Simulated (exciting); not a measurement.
# The O K absorption edge of KSrCO₃F from the Bethe–Salpeter equation

KSrCO₃F (space group P6̄m2, No. 187), a = 5.260 Å and c = 4.696 Å. The all-electron program exciting solved the Bethe–Salpeter equation for the O K edge on LDA bands, with 48 empty bands on 3 × 3 × 3 k-points and a Lorentzian half width of 0.45 eV. The curves differ in how much of the interaction between the excited electron and the core hole they keep.

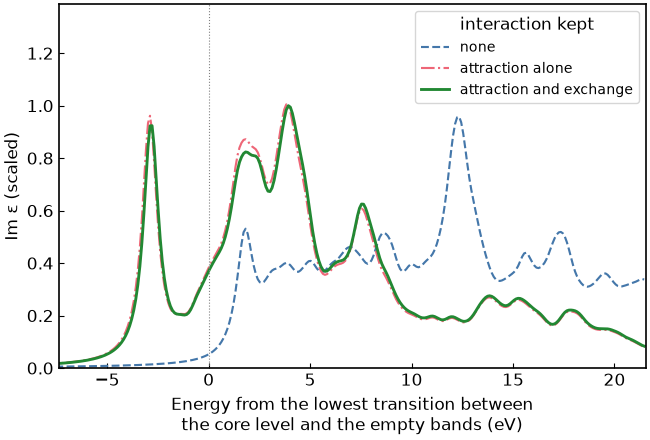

In the range drawn the curve without any interaction is highest at 12.3 eV, the one with the full interaction at −2.8 and 3.9 eV. Of the absorption drawn, the part below 3 eV rises from 11 to 38 %: the attraction between the electron and the hole moves weight down. The maximum at −2.8 eV lies under the onset: there the electron is bound to the core hole. On 27 k-points such energies aren't converged. Small wiggles at higher energy come partly from the coarse mesh. The computed onset is no measured edge energy, so only energy differences are shown.

Measured cost of this study's runs, whether or not they are used above (exciting, LDA, LAPW, KSrCO3F, 7 atoms, k-mesh 3×3×3), on shared hosts:

| run | empty bands | hardware | runs | wall time |
| --- | --- | --- | --- | --- |
| SCF | – | 4 MPI ranks of Intel Xeon 6975P-C (Granite Rapids) | 2 | 3.5 to 3.7 min each |
| core-level BSE | 48 | 4 MPI ranks of Intel Xeon 6975P-C (Granite Rapids) | 1 | 19 min |
| independent-particle core spectrum, from stored matrix elements | 48 | 4 threads of Intel Xeon 6975P-C (Granite Rapids) | 1 | 3 s |
| core-level BSE without exchange, from stored matrix elements | 48 | 4 threads of Intel Xeon 6975P-C (Granite Rapids) | 1 | 10 s |

Each time is that of one step. Some steps read the files of earlier runs, which need not all be listed here.
